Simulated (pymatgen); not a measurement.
# CaRu₂P₂: X-ray powder diffraction

CaRu₂P₂ is tetragonal, space group I4/mmm (No. 139). The X-ray powder pattern was calculated from the crystal structure from 0° to 35° for Mo Kα radiation (0.7107 Å) (kinematic theory, neutral, spherical atoms, B factors of 0.3 to 0.6 Å²). Lines under 1 % of the strongest are left out.

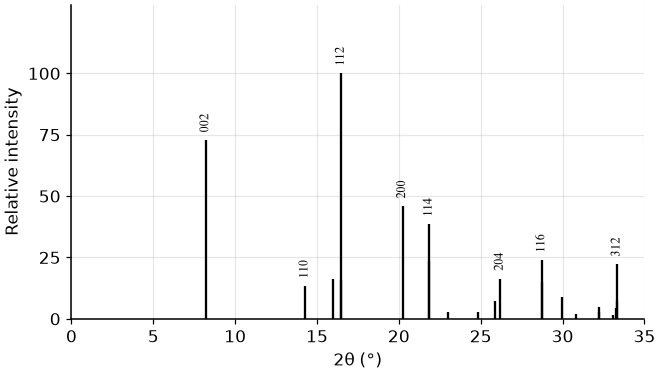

**Where would the line at 21.85° stand with Cu Kα radiation (1.54184 Å)?** The spacing stays at 1.875 Å, so sin θ = 1.54184 / (2 × 1.875) = 0.4112 and 2θ = 48.6°.

**What d belongs to the highest line, at 2θ = 16.48°?** d = λ / (2 sin θ) = 0.7107 / (2 × sin 8.240°) = 2.479 Å; the planes are (112).

**(200) stands at 20.23° and (002) at 8.21°. What are a and c of this tetragonal cell?** (200) gives a = d√(h² + k²) = 2.023 × 2.000 = 4.05 Å; (002) gives c = 2d = 2 × 4.964 = 9.93 Å.

The run (pymatgen, X-ray powder pattern, CaP2Ru2) took 1.3 s on 1 thread of Arm Neoverse V2, shared host.
